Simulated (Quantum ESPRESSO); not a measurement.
# X-ray absorption near the K edge of Mg: what the core hole does

Mg, tetragonal, space group I4/mmm (No. 139); a = 3.672 Å and c = 3.359 Å. The nearest neighbours of the Mg atom in question are 14 Mg at 3.09 to 3.67 Å. The Mg K edge was computed with LDA in Quantum ESPRESSO's XSpectra, from dipole transitions into the empty bands. Each line is drawn as a Lorentzian of 0.4 eV half width that widens to 1.75 eV at 25 eV.

Both curves are for the same site and scaled to the same mean over the first 20 eV, so a change of the whole doesn't show. Each counts energy from its own Fermi level.

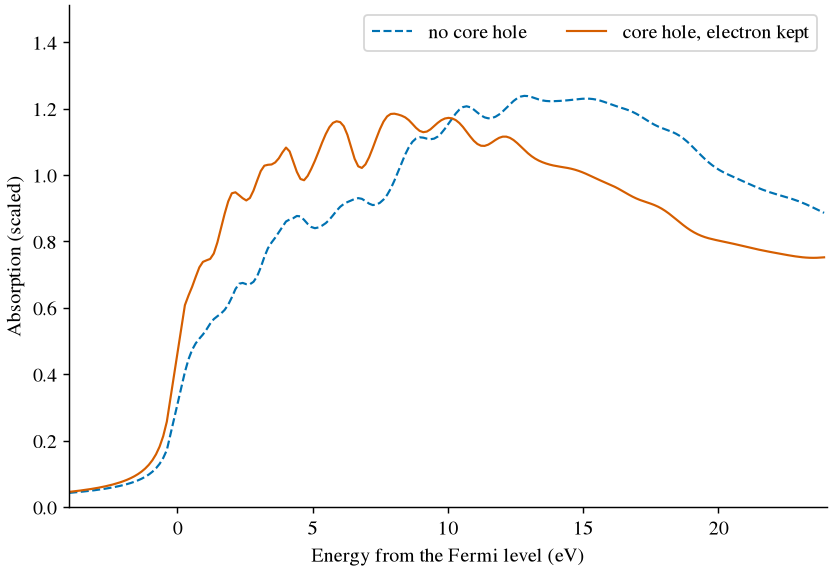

With the hole, the first 6 eV of the scaled curve hold 32 % more weight than without it. Point by point the curves differ by up to 25 % of the greatest height. A core hole attracts the excited electron and pulls the empty states of its atom down. The cell is small for a core hole: its images are 6.2 Å away. This is not the usual form of Mg, which has the space group P6₃/mmc.

What the underlying runs cost (LDA, Mg, cutoff 40 Ry), all on 4 MPI ranks of Arm Neoverse V1, shared host:

| program | run | atoms | k-mesh | core hole | wall time |
| --- | --- | --- | --- | --- | --- |
| Quantum ESPRESSO's pw.x | SCF | 1 | 11×11×11 | – | 2 s |
| Quantum ESPRESSO's xspectra.x | absorption spectrum | 1 | 12×12×12 | – | 54 s |
| Quantum ESPRESSO's pw.x | SCF | 8 | 5×5×5 | XCH | 14 s |
| Quantum ESPRESSO's xspectra.x | absorption spectrum | 8 | 6×6×6 | XCH | 4.1 min |

Each time is that of one step. Some steps read the files of earlier runs, which need not all be listed here.

[This study's Quantum ESPRESSO runs used version 7.5.]
